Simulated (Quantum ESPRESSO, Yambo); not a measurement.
# A GW chain in Yambo: AgBr (Bromargyrite), part 3 of 3

Aim: the G0W0 gap of AgBr (Bromargyrite) on PBE, step by step.

Quantum ESPRESSO 7.5 and Yambo 5.3.0; PBE and many-body steps on it, plane waves. Known limits of the many-body steps: not at the basis limit; d shell near the gap, gap tends to lie low; no spin-orbit coupling; coarse k mesh.

So far. Step 3 (Bands along the symmetry lines): The gap is 0.676 eV, as in the run before at this level. Step 4 (Empty states on the mesh, 4×4×4 mesh, 127 bands): On this mesh the gap is 0.676 eV.

**6. Screening and self-energy, 4×4×4 mesh, 127 bands, screening to 197.3 eV**

G0W0 replaces the xc potential by the self-energy, built once from these orbitals. Only a window of levels is corrected, while the sums run over the empty bands that the input names.

This step: G0W0 on PBE, plane waves, norm-conserving pseudopotentials.

Input file gw1.in:

```
HF_and_locXC
gw0
dyson
ppa
em1d
rim_cut
RandQpts= 1000000
RandGvec= 1 RL
EXXRLvcs= 76 Ry
VXCRLvcs= 304 Ry
Chimod= "HARTREE"
% BndsRnXp
 1 | 127 |
%
NGsBlkXp= 14.5 Ry
% LongDrXp
 1 | 1 | 1 |
%
% GbndRnge
 1 | 127 |
%
DysSolver= "n"
ExtendOut
PPAPntXp= 27.21138 eV
% QPkrange
 3 | 3 | 17 | 20 |
 1 | 1 | 17 | 20 |
%
```

The run is started by

```console
OMP_NUM_THREADS=1 mpirun -n 4 yambo -F gw1.in -J gw1 -C gw1 > gw1.log
```

The log of the run:

```text
 Yambo, version 5.3.0

 [02] CORE Variables Setup
 =========================

  [... cell, symmetries and grids as in the set-up ...]

  [02.05] Energies & Occupations
  ==============================

  [X] === General ===
  [X] Electronic Temperature                        :  0.000000  0.000000 [eV K]
  [X] Bosonic    Temperature                        :  0.000000  0.000000 [eV K]
  [X] Finite Temperature mode                       : no
  [X] El. density                                   :  0.74786E+24 [cm-3]
  [X] Fermi Level                                   :  9.392987 [eV]

  [X] === Gaps and Widths ===
  [X] Conduction Band Min                           :  0.676466 [eV]
  [X] Valence Band Max                              :  0.000000 [eV]
  [X] Filled Bands                                  :  18
  [X] Empty Bands                                   :   19  127
  [X] Direct Gap                                    :  2.544364 [eV]
  [X] Direct Gap localized at k                     :  1
  [X] Indirect Gap                                  :  0.676466 [eV]
  [X] Indirect Gap between kpts                     :  3  1
  [X] Last valence band width                       :  2.238986 [eV]
  [X] 1st conduction band width                     :  4.251732 [eV]

 [03] Transferred momenta grid and indexing
 ==========================================

 IBZ Q-points                                      :   8
 BZ  Q-points                                      :   64

 K/Q-points units:
 rlu = crystal or reduced units; cc = cartesian coordinates; iku = interal k-units

 Q [1]          [rlu]:  0.000000  0.000000  0.000000
 Q [2]          [rlu]:  0.87369E-17  0.87369E-17  0.25000
 Q [3]          [rlu]: -0.17474E-16 -0.17474E-16 -0.50000
 Q [4]          [rlu]:  0.37208E-17  0.25000      0.25000
 Q [5]          [rlu]:  0.80005E-17  0.25000      0.50000
 Q [6]          [rlu]: -0.17474E-16  0.25000     -0.25000
 Q [7]          [rlu]: -0.74416E-17 -0.50000     -0.50000
 Q [8]          [rlu]:  0.250000 -0.500000 -0.250000

 [04] Coloumb potential Random Integration (RIM)
 ===============================================

  [04.01] RIM initialization
  ==========================

  * Diagonal components only detected *

  8 x (sBL volume)        :  0.095449 [a.u.]
  sBZ random points       :  1000000
  Points outside the sBZ  :   7968281
  RL volume               :  0.763589 [a.u.]
  Integrated volume       :  0.766629 [a.u.]

  [04.02] RIM integrals
  =====================

  Gamma point sphere radius             :  0.082897 [a.u.]
  Points outside the sphere             :   800476
  [Int_sBZ(q=0) 1/q^2]*(Vol_sBZ)^(-1/3) =:  7.776341
                                 should be <:  7.795600

  Summary of Coulomb integrals for non-metallic bands |Q|[au] RIM/Bare

  Q [1] 0.100000E-4 0.997530 * Q [2] 0.249326 1.068862
  Q [4] 0.287897 1.068048 * Q [6] 0.407147 1.029920
  Q [5] 0.477423 1.023247 * Q [3] 0.498652 1.020326
  Q [7] 0.575793 1.016898 * Q [8] 0.643756 1.013869

 [05] Dipoles
 ============

  [05.01] Setup: observables and procedures
  =========================================

 [06] Dynamic Dielectric Matrix (PPA)
 ====================================

 [WR./gw1//ndb.pp]---------------------------------------------------------------
  Brillouin Zone Q/K grids (IBZ/BZ)                :    8   64    8   64
  RL vectors                                       :   4477 [WF]
  Coulomb cutoff potential                         : none
  Electronic Temperature                           :  0.000000 [K]
  Bosonic    Temperature                           :  0.000000 [K]
  PPA    diel. fun.  energies                      : Perdew, Burke & Ernzerhof(X)+Perdew, Burke & Ernzerhof(C)
  wavefunctions                                    : Perdew, Burke & Ernzerhof(X)+Perdew, Burke & Ernzerhof(C)
  Global Gauge                                     : length
  X matrix size                                    :  307
  X band range                                     :    1  127
  X e/h energy range                               : -1.000000 -1.000000 [eV]
  X Time ordering                                  : R
  X Hxc Kernel                                     : HARTREE
  X Drude frequency                                :  0.000000  0.000000
  X poles                                          :  100.0000 [o/o]
  RL vectors in the sum                            :   4477
  [r,Vnl] included                                 : yes
  Field direction                                  :  0.577350E-5  0.577350E-5  0.577350E-5
  BZ energy Double Grid                            : no
  BZ energy DbGd points                            : 0
  BZ Q point size factor                           : -1.000000
  X Optical Averaged directions                    : none

 [07] Local Exchange-Correlation + Non-Local Fock
 ================================================

 [VXC] Plane waves :  29123
 [EXS] Plane waves :   3719

 QP @ state[ 1 ] K range:  1  1
 QP @ state[ 1 ] b range:  17  20
 QP @ state[ 2 ] K range:  3  3
 QP @ state[ 2 ] b range:  17  20

 [xc] Functional : Perdew, Burke & Ernzerhof(X)+Perdew, Burke & Ernzerhof(C)
 [xc] LIBXC used to calculate xc functional
  PP Number of Atomic Species                      :  2
  NLCC RL compoments                               :  29123
  PP Number of Atomic Species                      :  2
  NLCC RL compoments                               :  29123

 [xc] E_xc :  -26.50061 [Ha]
      E_xc :  -53.00121 [Ry]

  Local XC kind (lXC) : Perdew, Burke & Ernzerhof(X)+Perdew, Burke & Ernzerhof(C)
  Non-Local XC kind (nlXC) : Hartree-Fock

  Corrections @ K [1] :  [eV]
 <17|nlXC|17> = -19.83227 -0.12793E-18 <17|lXC|17> = -14.89958  0.94408E-16
 <18|nlXC|18> = -19.83222  0.59767E-17 <18|lXC|18> = -14.89959  0.000000
 <19|nlXC|19> = -7.859712 -0.10642E-17 <19|lXC|19> = -11.58100 -0.37763E-15
 <20|nlXC|20> = -6.472508  0.19671E-17 <20|lXC|20> = -11.58768 -0.18882E-15

  Corrections @ K [3] :  [eV]
 <17|nlXC|17> = -26.10638  0.58399E-17 <17|lXC|17> = -20.90963  0.47204E-16
 <18|nlXC|18> = -26.10637  0.50458E-18 <18|lXC|18> = -20.90963 -0.47204E-16
 <19|nlXC|19> = -5.384865  0.43303E-17 <19|lXC|19> = -9.309766 -0.47204E-16
 <20|nlXC|20> = -9.471653 -0.82204E-18 <20|lXC|20> = -14.51292 -0.27290E-16

 [08] Dyson equation: Newton solver
 ==================================

  [08.01] G0W0 (W PPA)
  ====================

  [  GW  ] Bands range     :    1  127
  [GW/PPA] G damping       :  0.100000 [eV]

  QP @ state[ 1 ] K range:  1  1
  QP @ state[ 1 ] b range:  17  20
  QP @ state[ 2 ] K range:  3  3
  QP @ state[ 2 ] b range:  17  20

   Sc/G bands                                       :    1  127
   Sc/G damping                                     :  0.100000 ev
   Sc bands terminator                              : no
   Sx RL components                                 :   3719

   QP @ state[ 1 ] K range                          :  1  1
   QP @ state[ 1 ] b range                          :  17  20
   QP @ state[ 2 ] K range                          :  3  3
   QP @ state[ 2 ] b range                          :  17  20
   GF energies kind                                 : Perdew, Burke & Ernzerhof(X)+Perdew, Burke & Ernzerhof(C)
   GF WF`s kind                                     : Perdew, Burke & Ernzerhof(X)+Perdew, Burke & Ernzerhof(C)
   Xs energies kind                                 : Perdew, Burke & Ernzerhof(X)+Perdew, Burke & Ernzerhof(C)
   Xs WF`s kind                                     : Perdew, Burke & Ernzerhof(X)+Perdew, Burke & Ernzerhof(C)

 [11] Game Over & Game summary
```

This step gave:

```
G0W0 gap on the points computed              : 2.043 eV
starting gap on the mesh                     : 0.6765 eV
k of the valence top                         : 0, 0, -0.5
k of the conduction bottom                   : 0, 0, 0
least direct G0W0 gap on the computed points : 4.433 eV
Z at the valence top                         : 0.8019
Z at the conduction bottom                   : 0.8281
```

The gap on the mesh goes from 0.68 eV to 2.04 eV, a correction of +1.37 eV.

Limits: finite bands, cutoff and mesh; d shell near the gap, gap tends to lie low; no spin-orbit coupling; coarse k mesh. v1 is the top filled band, c1 the lowest empty one. The levels before and after the correction (eV, zero at the valence-band top of each column):

|  | conduction bottom | valence top |
| --- | --- | --- |
| Kohn-Sham | 0.68 | 0.00 |
| G0W0 | 2.04 | 0.00 |

|  | level | energy (eV) |
| --- | --- | --- |
| Kohn-Sham | Γ v2-v1 | -1.868 |
| Kohn-Sham | Γ c1 | 0.676 |
| Kohn-Sham | Γ c2 | 9.933 |
| Kohn-Sham | (0 0 -0.5) v2-v1 | 0.000 |
| Kohn-Sham | (0 0 -0.5) c1 | 3.790 |
| Kohn-Sham | (0 0 -0.5) c2 | 6.489 |
| G0W0 | Γ v2-v1 | -2.390 |
| G0W0 | Γ c1 | 2.043 |
| G0W0 | Γ c2 | 11.866 |
| G0W0 | (0 0 -0.5) v2-v1 | 0.000 |
| G0W0 | (0 0 -0.5) c1 | 5.141 |
| G0W0 | (0 0 -0.5) c2 | 7.977 |

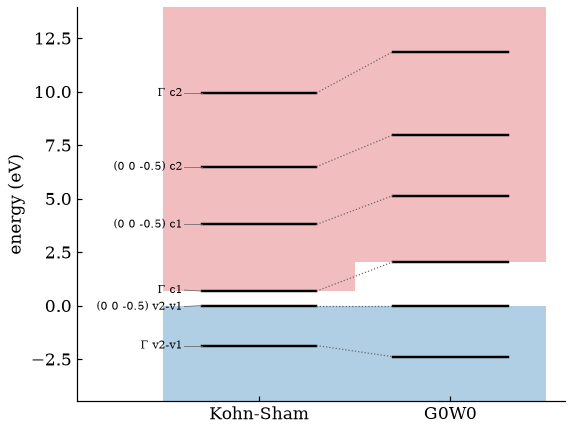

Levels before and after the correction. Shaded: valence and conduction bands.

**7. Where the time went**

Times are wall times on the hardware named with each run, good to a factor of about two.

| step | time | memory (GiB) |
| --- | --- | --- |
| ground state | 7.1 s | 0.26 |
| bands along the symmetry lines | 5.3 s | 0.23 |
| empty states on the mesh | 8.4 s | 0.35 |

**8. What came out**

```
PBE gap              : 0.68 eV, indirect
G0W0 gap on the mesh : 2.04 eV
GW settings          : 4×4×4 mesh, 127 bands, screening to 197.3 eV, Godby-Needs plasmon pole
known limits         : not at the basis limit; d shell near the gap, gap tends to lie low; no spin-orbit coupling; coarse k mesh
```

What this shows: G0W0 moves the gap on the mesh from 0.68 eV to 2.04 eV (+1.37 eV), with Z of 0.80 and 0.83 at the edges. Only 2 of the mesh's irreducible points were corrected, so a valley elsewhere could overtake. The dearest step here is «screening and self-energy». Bands and cutoff are finite, so the gap is not at the basis limit. The miss can reach some tenths of an eV and take either sign; the mesh is an error of its own. In the G0W0 run levels were corrected at 2 k points alone, so a gap called «on the mesh» is the least over those, and an edge elsewhere would be missed. The 4×4×4 mesh is coarse for this cell, which bears on the long-range parts of exchange and screening. A d shell, filled or nearly so, lies near the gap. One-shot GW converges very slowly in bands there, not always from below, and on a semilocal start the gap tends to come out low; starts rich in exact exchange can overshoot instead. The many-body steps are scalar-relativistic: spin-orbit coupling is not in them.

[Paths, hosts, dates, memory and timing lines, banners, echoed tables and standing remarks are left out of the program output.]

[Logs are printed without paths, hosts, clocks, repeated set-up lines and the standing remarks that a program may print on its own settings, such as how far it seeks lower states.]

[Runs of the session that timed out or met a known fault of the program may be left out.]

[Hosts, paths, dates, database ids (printed as entryN), source tags and the programs' standing remarks are cut or masked in the printed files.]
